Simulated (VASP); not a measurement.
Consider Cu.

```
Cu
1.0
     2.88611    0.00000    0.00000
    -1.44306    2.49945    0.00000
     0.00000    0.00000   12.76851
Cu
3
Direct
  0.33333 0.66667 0.16667
  0.00000 0.00000 0.50000
  0.66667 0.33333 0.83333
```

Space group R-3m; a structure from a database of computed crystals, not necessarily the ambient phase; computed pressure about −12 GPa in this cell.

All numbers below come from Kohn-Sham DFT of a periodic cell, LDA, VASP PAW LDA potentials, recommended in VASP.

What can the converged valence pseudo-density and electron localisation function tell about the bonding?

Answer. Cu–Cu (2.89 Å): ρ is about 0.15 e/Å³ halfway; the ELF is about 0.25 at the midpoint; no shared electron pair shows on this line.

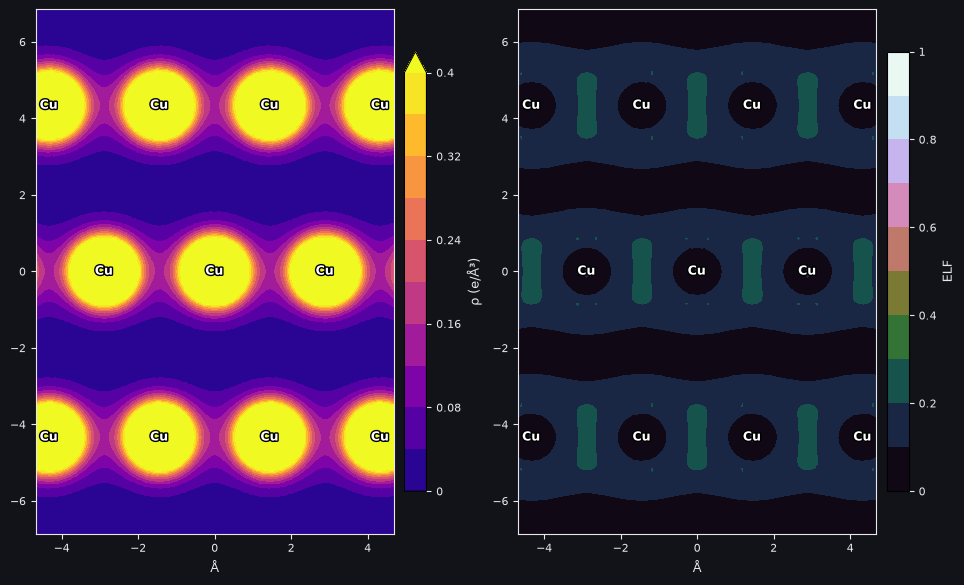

Computed valence pseudo-density and electron localisation function on the (011̄) plane of the conventional cell, in this order. 

The density is the valence pseudo-density of a PAW calculation; it isn't the true density close to the nuclei.

Cost: the LDA single point behind this needed 34 s of wall time on one MPI rank of AMD EPYC 9R45 (Zen 5). The command was `mpirun -np 1 vasp_std > vasp.out`. The host was shared with other jobs.
